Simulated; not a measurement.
# The crystal structure of InNi₂SbO₆

InNi₂SbO₆ in the trigonal space group R3, a = 5.203 Å and c = 13.975 Å. This is the relaxed structure, by PBEsol.

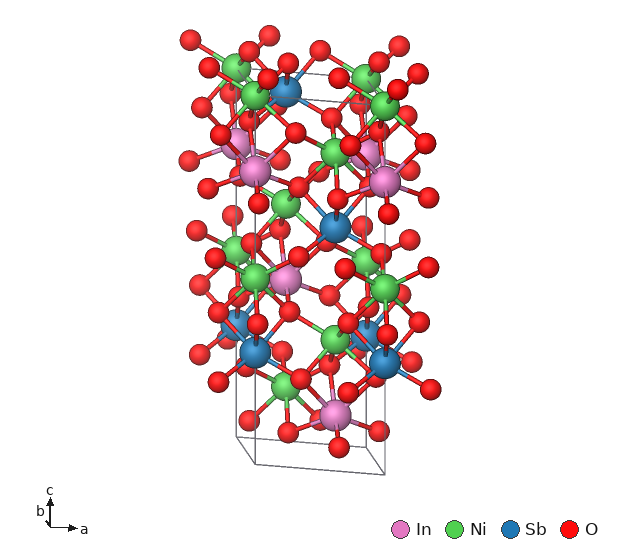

The frame is the conventional cell. Atoms beyond the cell are drawn where they complete the neighbours of those inside.

Each In has six O neighbours, three at 2.11 Å and three at 2.27 Å. Of the 6 Ni atoms in the cell, 3 have six O neighbours, 2.01–2.07 Å away, at the corners of a distorted octahedron. The other 3 have six O neighbours, 2.03–2.10 Å away. Each Sb has six O neighbours, 2.00–2.06 Å away. Each O is bound to one In, two Ni and one Sb. The bonds link all atoms into one three-dimensional net.

With 3 formula units in a cell of 327.6 Å³ the density is 6.84 g/cm³.

Cost of the run (cell relaxation, PBEsol, spin-polarised, InNi2SbO6, 10 atoms, k-mesh 6×6×6, cutoff 420 eV): 1.7 min of wall time on 4 threads of Intel Xeon 6975P-C (Granite Rapids), shared host.
